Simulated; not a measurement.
# BaLiF3 (Pm-3m): the host for defect calculations, part 2 of 2

Aim: the runs on the perfect crystal BaLiF3 (Pm-3m) that a defect calculation needs first.

Plane-wave PAW DFT, PBEsol; single point of the host's primitive cell on a dense mesh; PAW set soft_1 (the session's first sound run).

So far: The structure; Primitive cell on a dense mesh; Self-consistent run; Defect free supercell relaxed from its symmetric sites.

**5. Defect free supercell relaxed from displaced atoms**

This step: plane-wave PAW DFT, PBEsol; relaxation of the defect-free supercell from random displacements, a test of the host's stability; PAW set soft_1.

pristine.rattled/input.yaml reads:

```yaml
crystal:
  lattice:
    - [7.9170674401, 0.0, 0.0]
    - [0.0, 7.9170674401, 0.0]
    - [0.0, 0.0, 7.9170674401]
  atoms:
    - { symbol: Ba, position: [0.0, 0.0, 0.0] }
    - { symbol: Li, position: [0.25, 0.25, 0.25] }
    - { symbol: F, position: [0.0, 0.25, 0.25] }
    - { symbol: F, position: [0.25, 0.25, 0.0] }
    - { symbol: F, position: [0.25, 0.0, 0.25] }
    - { symbol: Ba, position: [0.0, 0.0, 0.5] }
    - { symbol: Li, position: [0.25, 0.25, 0.75] }
    - { symbol: F, position: [0.0, 0.25, 0.75] }
    - { symbol: F, position: [0.25, 0.25, 0.5] }
    - { symbol: F, position: [0.25, 0.0, 0.75] }
    - { symbol: Ba, position: [0.0, 0.5, 0.0] }
    - { symbol: Li, position: [0.25, 0.75, 0.25] }
    - { symbol: F, position: [0.0, 0.75, 0.25] }
    - { symbol: F, position: [0.25, 0.75, 0.0] }
    - { symbol: F, position: [0.25, 0.5, 0.25] }
    - { symbol: Ba, position: [0.0, 0.5, 0.5] }
    - { symbol: Li, position: [0.25, 0.75, 0.75] }
    - { symbol: F, position: [0.0, 0.75, 0.75] }
    - { symbol: F, position: [0.25, 0.75, 0.5] }
    - { symbol: F, position: [0.25, 0.5, 0.75] }
    - { symbol: Ba, position: [0.5, 0.0, 0.0] }
    - { symbol: Li, position: [0.75, 0.25, 0.25] }
    - { symbol: F, position: [0.5, 0.25, 0.25] }
    - { symbol: F, position: [0.75, 0.25, 0.0] }
    - { symbol: F, position: [0.75, 0.0, 0.25] }
    - { symbol: Ba, position: [0.5, 0.0, 0.5] }
    - { symbol: Li, position: [0.75, 0.25, 0.75] }
    - { symbol: F, position: [0.5, 0.25, 0.75] }
    - { symbol: F, position: [0.75, 0.25, 0.5] }
    - { symbol: F, position: [0.75, 0.0, 0.75] }
    - { symbol: Ba, position: [0.5, 0.5, 0.0] }
    - { symbol: Li, position: [0.75, 0.75, 0.25] }
    - { symbol: F, position: [0.5, 0.75, 0.25] }
    - { symbol: F, position: [0.75, 0.75, 0.0] }
    - { symbol: F, position: [0.75, 0.5, 0.25] }
    - { symbol: Ba, position: [0.5, 0.5, 0.5] }
    - { symbol: Li, position: [0.75, 0.75, 0.75] }
    - { symbol: F, position: [0.5, 0.75, 0.75] }
    - { symbol: F, position: [0.75, 0.75, 0.5] }
    - { symbol: F, position: [0.75, 0.5, 0.75] }
basis:
  ecutwfc: 420
  xc_grid: 2
hamiltonian:
  xc: pbesol
  pseudopotentials: { kind: paw, paw: { folder: soft_1 }, xc_functional: pbe }
kpoints:
  mp_grid: { grid: [1, 1, 1] }
scf:
  occupations: { method: fermi_dirac, width: 0.01 }
  max_iter: 80
output:
  forces: true
relax:
  f_tol: 0.01
  max_steps: 120
  random_displacement: { amplitude: 0.08, seed: 2879 }
checkpoint:
  write: "../pristine.rattled.run"
  compress: false
  write_wavefunctions: false
  write_every: 100000
```

Launch:

```sh
> dft run input.yaml --threads 4 --pin off --max-ram 15073MiB --backend cpu --events-out ev --progress --plain --runs-dir out
```

Numbers of over 12 decimals in the logs are rounded to 6 here.

Output:

```text
[...]
Crystal: 40 atoms, lattice volume = 496.241 Å³
Basis set: ecut = 420 eV, 9771 PW (Γ), exchange–correlation on 108×108×108 points (8 copies of the dense FFT grid, shifted against one another)
Bands: 176, of which v1, the nominal top of the filled ones, is band 136 counted from 1 (135 counted from 0)
Symmetry: 1 space group operations
k-points: 1
[...]
SCF iter   1: F=—  HF=-67832.666503 eV  |F-HF|=—  |Δ(HF+E_count)|=         —  Δρ=1.37e-1  dr2=8.32e1  ethr=3.10e-3  ⟨swp⟩=7.0  Hψ=819  notcnv=0  defer=25
[...]
SCF iter   9: F=-67809.714393 eV  HF=-67809.714394 eV  |F-HF|=1.14e-6  |Δ(HF+E_count)|=   2.00e-6  Δρ=2.34e-5  dr2=1.85e-6  ethr=9.19e-10  ⟨swp⟩=4.0  Hψ=522  notcnv=0
SCF 1 converged in 9 iterations: F = -67809.714393 eV  dr2 = 1.85e-6
[...]
relax step   1: F+E_penalty+E_count = -67809.71439253 eV  Δ(F+E_penalty+E_count) = +0.000e0 eV  max|allowed force component| = 5.368e-1 eV/Å  Δτ_max = 0.0000 Å  (9 SCF iters, dr2 threshold 2.50e-6 eV, accepted)
[... the SCF cycles and remarks between the steps are left out from here to the last step ...]
relax step   2: F+E_penalty+E_count = -67809.73120983 eV  Δ(F+E_penalty+E_count) = -1.682e-2 eV  max|allowed force component| = 7.973e-1 eV/Å  Δτ_max = 0.1968 Å  (7 SCF iters, dr2 threshold 1.80e-5 eV, accepted)
relax step   3: F+E_penalty+E_count = -67810.22598146 eV  Δ(F+E_penalty+E_count) = -4.948e-1 eV  max|allowed force component| = 2.096e-2 eV/Å  Δτ_max = 0.1201 Å  (6 SCF iters, dr2 threshold 3.97e-5 eV, accepted)
relax step   4: F+E_penalty+E_count = -67810.22599032 eV  Δ(F+E_penalty+E_count) = -8.858e-6 eV  max|allowed force component| = 2.097e-2 eV/Å  Δτ_max = 0.0000 Å  (4 SCF iters, accepted)
SCF iter   1: F=—  HF=-67810.227151 eV  |F-HF|=—  |Δ(HF+E_count)|=         —  Δρ=1.31e-3  dr2=2.58e-3  ethr=5.21e-5  ⟨swp⟩=5.0  Hψ=343  notcnv=0  defer=31
[...]
SCF iter   6: F=-67810.227361 eV  HF=-67810.227361 eV  |F-HF|=2.07e-8  |Δ(HF+E_count)|=   1.39e-7  Δρ=3.17e-6  dr2=2.63e-8  ethr=3.68e-11  ⟨swp⟩=4.0  Hψ=458  notcnv=0
SCF 5 converged in 6 iterations: F = -67810.227361 eV  dr2 = 2.63e-8
relax step   5: F+E_penalty+E_count = -67810.22736104 eV  Δ(F+E_penalty+E_count) = -1.371e-3 eV  max|allowed force component| = 1.612e-3 eV/Å  Δτ_max = 0.0170 Å  (6 SCF iters, accepted)
SCF converged after 6 iterations
Free energy (F): -67810.227361 eV
[...]
Internal energy: -67810.227361 eV  (E = F + TS)
E sigma→0 (E₀):  -67810.227361 eV
Fermi energy:    8.365239 eV
[...]
--- Forces (eV/Å), atoms counted from 1 ---
  atom   1  Ba    -0.00034663     0.00010019    -0.00029525
  atom   2  Li     0.00007350    -0.00055178    -0.00030322
  atom   3  F      0.00026306    -0.00025179    -0.00074452
  atom   4  F      0.00096359     0.00006597    -0.00019956
  atom   5  F      0.00002135     0.00034767     0.00050467
  atom   6  Ba    -0.00022789     0.00000362    -0.00035911
  atom   7  Li     0.00023133     0.00042483     0.00000837
  atom   8  F     -0.00008023    -0.00098711     0.00104398
  atom   9  F     -0.00039760     0.00028823     0.00033623
  atom  10  F      0.00161187    -0.00021752    -0.00000605
  atom  11  Ba    -0.00030391    -0.00000652    -0.00050358
  atom  12  Li    -0.00026611    -0.00004707    -0.00055287
  atom  13  F      0.00031314    -0.00008582    -0.00002268
  atom  14  F      0.00033889     0.00013674     0.00037761
  atom  15  F      0.00045910    -0.00024881    -0.00016101
  atom  16  Ba    -0.00050148    -0.00000452    -0.00047654
  atom  17  Li    -0.00055190    -0.00029975     0.00003101
  atom  18  F      0.00012944     0.00135229     0.00049054
  atom  19  F      0.00005862    -0.00031142    -0.00002766
  atom  20  F     -0.00102848     0.00034036     0.00055446
  atom  21  Ba    -0.00010862    -0.00005764    -0.00011432
  atom  22  Li    -0.00004276     0.00021333    -0.00025648
  atom  23  F      0.00013972    -0.00021647     0.00116603
  atom  24  F     -0.00035347     0.00055286     0.00042225
  atom  25  F      0.00077525    -0.00026703    -0.00007109
  atom  26  Ba    -0.00044257    -0.00007613     0.00002566
  atom  27  Li    -0.00029218    -0.00019075    -0.00040159
  atom  28  F     -0.00005231     0.00123632    -0.00028507
  atom  29  F      0.00107773    -0.00046297    -0.00017909
  atom  30  F     -0.00145336     0.00029352     0.00065272
  atom  31  Ba    -0.00041064     0.00001248    -0.00029016
  atom  32  Li    -0.00057709    -0.00001588    -0.00017372
  atom  33  F      0.00005336     0.00073077     0.00017926
  atom  34  F     -0.00007535    -0.00034919     0.00004173
  atom  35  F      0.00000240     0.00017730     0.00080803
  atom  36  Ba    -0.00051009    -0.00015094    -0.00020956
  atom  37  Li    -0.00055522    -0.00014275    -0.00070270
  atom  38  F      0.00029671    -0.00148833     0.00022285
  atom  39  F      0.00026184     0.00026904     0.00018844
  atom  40  F      0.00148826    -0.00018682    -0.00071722
  max |Σ_I F_I| component: 7.15e-5 eV/Å
--- Relaxed structure (5 steps of the walk, 5 accepted, 0 SCFs on fresh bases) ---
  F+E_penalty+E_count = -67810.22736104 eV   max|allowed force component| = 1.612e-3 eV/Å
  atoms:
    - { symbol: Ba, position: [0.000109, -0.000747, 0.000403] }
    - { symbol: Li, position: [0.250085, 0.249279, 0.250397] }
    - { symbol: F, position: [7.403026425188302e-5, 0.248835, 0.250713] }
    - { symbol: F, position: [0.249744, 0.249479, 0.000386] }
    - { symbol: F, position: [0.250522, -0.000753, 0.250139] }
    - { symbol: Ba, position: [0.000105, -0.000741, 0.500401] }
    - { symbol: Li, position: [0.250085, 0.249240, 0.750378] }
    - { symbol: F, position: [8.89584623351531e-5, 0.249947, 0.750040] }
    - { symbol: F, position: [0.250405, 0.249020, 0.500365] }
    - { symbol: F, position: [0.249376, -0.000735, 0.750601] }
    - { symbol: Ba, position: [0.000111, 0.499257, 0.000409] }
    - { symbol: Li, position: [0.250104, 0.749259, 0.250406] }
    - { symbol: F, position: [8.09320174765062e-5, 0.749697, 0.250262] }
    - { symbol: F, position: [0.250206, 0.749027, 0.000369] }
    - { symbol: F, position: [0.249634, 0.499269, 0.250616] }
    - { symbol: Ba, position: [0.000116, 0.499261, 0.500410] }
    - { symbol: Li, position: [0.250116, 0.749269, 0.750379] }
    - { symbol: F, position: [9.489266259191668e-5, 0.748553, 0.750490] }
    - { symbol: F, position: [0.249968, 0.749499, 0.500382] }
    - { symbol: F, position: [0.250787, 0.499245, 0.750133] }
    - { symbol: Ba, position: [0.500097, -0.000740, 0.000390] }
    - { symbol: Li, position: [0.750089, 0.249257, 0.250389] }
    - { symbol: F, position: [0.500078, 0.249708, 0.250032] }
    - { symbol: F, position: [0.750404, 0.248960, 0.000367] }
    - { symbol: F, position: [0.749619, -0.000733, 0.250656] }
    - { symbol: Ba, position: [0.500115, -0.000735, 0.500383] }
    - { symbol: Li, position: [0.750104, 0.249260, 0.750403] }
    - { symbol: F, position: [0.500088, 0.248551, 0.750692] }
    - { symbol: F, position: [0.749742, 0.249553, 0.500388] }
    - { symbol: F, position: [0.750806, -0.000751, 0.750089] }
    - { symbol: Ba, position: [0.500107, 0.499257, 0.000396] }
    - { symbol: Li, position: [0.750112, 0.749254, 0.250390] }
    - { symbol: F, position: [0.500090, 0.748789, 0.250499] }
    - { symbol: F, position: [0.749974, 0.749547, 0.000384] }
    - { symbol: F, position: [0.750523, 0.499251, 0.250078] }
    - { symbol: Ba, position: [0.500121, 0.499267, 0.500397] }
    - { symbol: Li, position: [0.750119, 0.749267, 0.750413] }
    - { symbol: F, position: [0.500088, 0.749973, 0.750248] }
    - { symbol: F, position: [0.750211, 0.748974, 0.500377] }
    - { symbol: F, position: [0.749386, 0.499266, 0.750693] }
```

Elapsed: 9.7 s, on 4 threads of Arm Neoverse V1, shared host; peak memory 0.6 GiB.

Step by step:

```csv
step,energy less that of the first step (eV),largest force component (eV/Å)
1,0.0000,0.5368
2,-0.0168,0.7973
3,-0.5116,0.0210
4,-0.5116,0.0210
5,-0.5130,0.0016
```

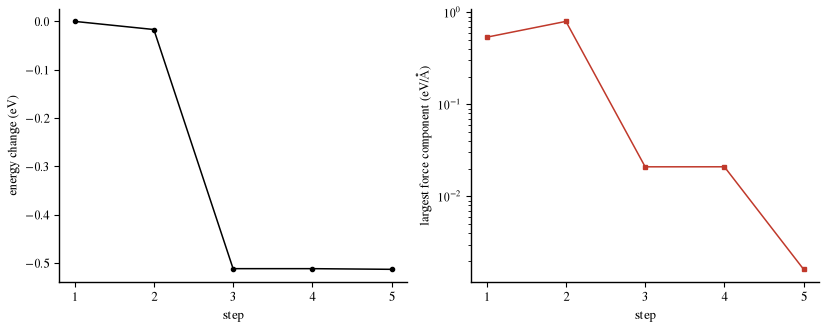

Energy and largest force along the relaxation.

Final coordinates:

```xyz
40
Lattice="7.9171 0.0000 0.0000 0.0000 7.9171 0.0000 0.0000 0.0000 7.9171" Properties=species:S:1:pos:R:3 pbc="T T T"
Ba    0.0009   -0.0059    0.0032
Li    1.9799    1.9736    1.9824
F     0.0006    1.9700    1.9849
F     1.9772    1.9751    0.0031
F     1.9834   -0.0060    1.9804
Ba    0.0008   -0.0059    3.9617
Li    1.9799    1.9733    5.9408
F     0.0007    1.9788    5.9381
F     1.9825    1.9715    3.9614
F     1.9743   -0.0058    5.9426
Ba    0.0009    3.9527    0.0032
Li    1.9801    5.9319    1.9825
F     0.0006    5.9354    1.9813
F     1.9809    5.9301    0.0029
F     1.9764    3.9527    1.9841
Ba    0.0009    3.9527    3.9618
Li    1.9802    5.9320    5.9408
F     0.0008    5.9263    5.9417
F     1.9790    5.9338    3.9616
F     1.9855    3.9526    5.9389
Ba    3.9593   -0.0059    0.0031
Li    5.9385    1.9734    1.9823
F     3.9591    1.9770    1.9795
F     5.9410    1.9710    0.0029
F     5.9348   -0.0058    1.9845
Ba    3.9594   -0.0058    3.9616
Li    5.9386    1.9734    5.9410
F     3.9592    1.9678    5.9433
F     5.9358    1.9757    3.9616
F     5.9442   -0.0059    5.9385
Ba    3.9594    3.9527    0.0031
Li    5.9387    5.9319    1.9824
F     3.9592    5.9282    1.9832
F     5.9376    5.9342    0.0030
F     5.9419    3.9526    1.9799
Ba    3.9595    3.9527    3.9617
Li    5.9387    5.9320    5.9411
F     3.9592    5.9376    5.9398
F     5.9395    5.9297    3.9615
F     5.9329    3.9527    5.9433
```

The relaxation ends 13 meV an atom lower than the displaced start, with a largest force component of 0.0016 eV/Å.

**6. What came out**

```json
{"supercell relaxed in its symmetry less the displaced and relaxed one": "0.000 eV", "energy an atom at the zone centre alone less that on the dense mesh": "0.010 eV"}
```

In words: Step 5: The energy fell by 0.513 eV from the randomly displaced start; against the sites as typed, F30 ends farthest off, by 0.01 Å, once the mean shift is taken out. The displaced cell ends within 0.01 eV of the symmetric one relaxed in its symmetry, so no lower structure shows in this supercell. All at zero temperature.

[Logs are printed without paths, hosts, clocks, repeated set-up lines and the standing remarks that a program may print on its own settings, such as how far it seeks lower states.]

[Hosts, paths, dates, database ids (printed as entryN), source tags and the programs' standing remarks are cut or masked in the printed files.]

[Runs of the host that timed out are not shown.]

[For some hosts the program warned that the k-mesh of the response run may be too coarse for force constants and the static dielectric constant; such warnings are not always shown.]
